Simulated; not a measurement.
```
CELL_PARAMETERS angstrom
-6.63874 3.83288 0.00000
6.63874 3.83288 0.00000
0.00000 0.00000 -7.88489
ATOMIC_POSITIONS crystal
Cu 0.00000 0.33333 0.50105
Cu 0.66667 0.66667 0.50105
Cu 0.33333 0.00000 0.50105
Cu 0.33333 0.33333 0.00105
Cu 0.00000 0.66667 0.00105
Cu 0.66667 0.00000 0.00105
Sb 0.33333 0.33333 0.49985
Sb 0.00000 0.66667 0.49985
Sb 0.66667 0.00000 0.49985
Sb 0.00000 0.33333 0.99985
Sb 0.66667 0.66667 0.99985
Sb 0.33333 0.00000 0.99985
Yb 0.33333 0.66667 0.75011
Yb 0.00000 0.00000 0.75011
Yb 0.66667 0.33333 0.75011
Yb 0.33333 0.66667 0.25011
Yb 0.00000 0.00000 0.25011
Yb 0.66667 0.33333 0.25011
```

Space group P6₃mc; a structure from a database of computed crystals, not necessarily the ambient phase; computed without spin polarisation; no Hubbard U on the f states and no spin–orbit coupling.

The calculation used DFT r2SCAN, scalar-relativistic, plane waves, PAW.

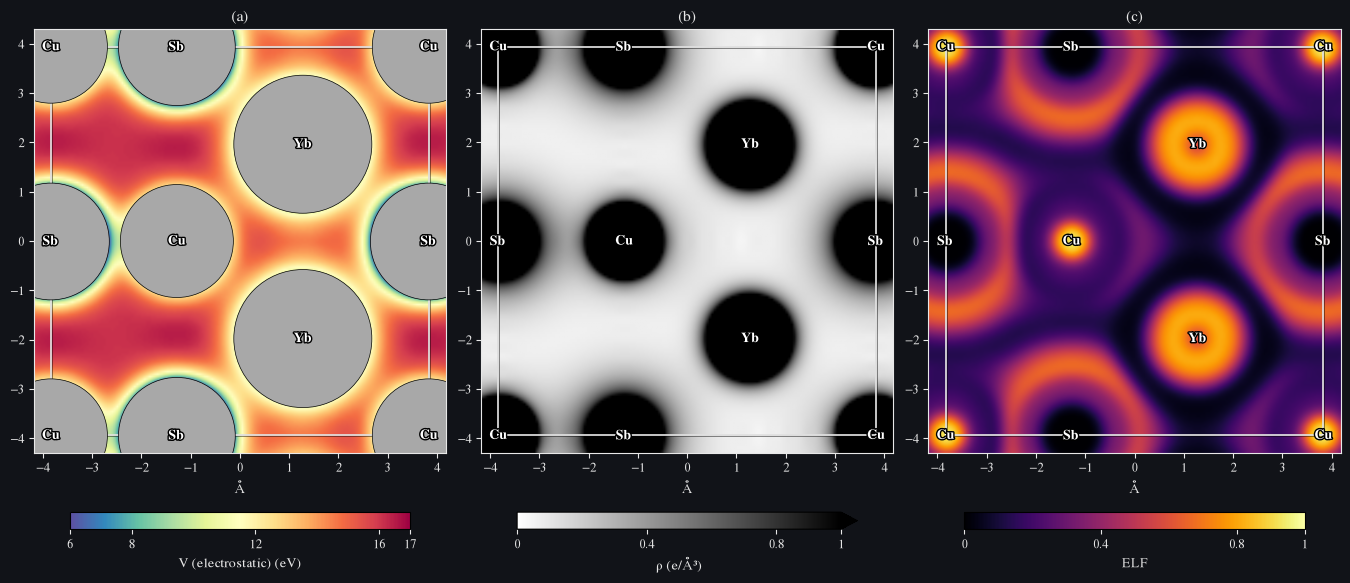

YbCuSb. (a) electrostatic potential energy of an electron; (b) valence pseudo-density; (c) electron localisation function on the (010) plane of the calculation cell. Grey discs cover the atomic cores in the potential map.

What does the map show?

- The plane passes through Cu, Sb and Yb nuclei.
- Cu–Sb (2.56 Å): ρ at the midpoint is about 0.41 e/Å³; the ELF is about 0.45 at the midpoint.
- Yb–Cu (3.22 Å): ρ is about 0.11 e/Å³ halfway; the ELF is about 0.15 at the midpoint (no shared electron pair shows on this line).
- Yb–Sb (3.23 Å): ρ is about 0.16 e/Å³ halfway; the ELF peaks at about 0.55 in the valence shell of Sb, 1.3 Å from its nucleus, and drops to about 0.10 between the two atoms (no localised pair shows between them).
- Between the atoms the lowest density in this plane is 0.04 e/Å³.
- The features right at Cu and Yb lie inside the PAW spheres, where the map follows smoothed inner orbitals and isn't to be read closely.
- Outside the cores the potential energy rises away from the atoms and is highest about 1.9 Å from the nearest atoms; its zero is arbitrary.

Does the calculation give a band gap?

It is gapless in this calculation (a metal or semimetal).

Time and hardware: the r2SCAN single point behind this (18 atoms in its input) needed 54 s on 8 threads of Arm Neoverse V1, with a peak memory of 4.6 GiB. Launch command: `dft run input.yaml --threads 8 --pin off --max-ram 14336MiB --backend cpu --events-out ev --progress --plain --runs-dir out`. The host was shared, and the program was a development build.
